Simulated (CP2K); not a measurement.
System: ZrTiN2, space group P4/mmm, 4 atoms in the cell.

Space group P4/mmm (No. 123). a = 3.159 Å, b = 3.159 Å, c = 4.460 Å, α = 90.00°, β = 90.00°, γ = 90.00°
```csv
atom,site,symmetry,x,y,z
Zr,1a,4/mmm,0.0000,0.0000,0.0000
Ti,1d,4/mmm,0.5000,0.5000,0.5000
N,1c,4/mmm,0.5000,0.5000,0.0000
N,1b,4/mmm,0.0000,0.0000,0.5000
```

Method: PBE, GTH_POTENTIALS Zr GTH-PBE-q12, Ti GTH-PBE-q12, N GTH-PBE-q5; DZVP-MOLOPT-SR-GTH basis, no spin polarisation, no spin-orbit coupling, 7×7×5 k mesh, Fermi-Dirac smearing of 0.1 eV (CP2K 2026.2).

Predict the main features of the band structure. The path is Γ–X–M–Γ–Z–R–A–Z|X–R|M–A.

A metal: 4 bands cross the Fermi level along this path. Bands cross the Fermi level on Γ–X, X–M, M–Γ, Γ–Z, Z–R, A–Z and M–A, and not on R–A and X–R. At Γ the nearest levels lie 0.49 eV below and 0.61 eV above the Fermi level.

The basis of atomic orbitals isn't converged, which shifts gaps and empty levels. The k mesh is thin for a metal, so its Fermi level is uncertain by some hundredths of an eV. The cell comes from a database of computed structures, and whether it is the stable form of this composition wasn't checked. Bands are joined in order of energy, so crossings between the computed points show as kinks or gaps.

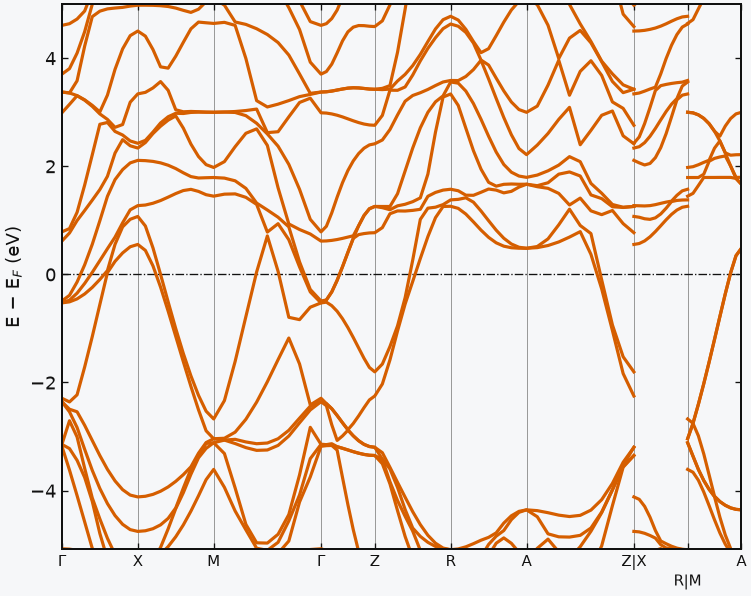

Band structure. Energies are counted from the Fermi level.

Time and hardware: the PBE band structure behind this (4 atoms in its input) took 63 s of wall time on 4 threads of Arm Neoverse N1. Command: `OMP_NUM_THREADS=4 cp2k.psmp -i zrtin2_bands.inp -o zrtin2_bands.out`. The host was shared with other jobs, which can slow a run.
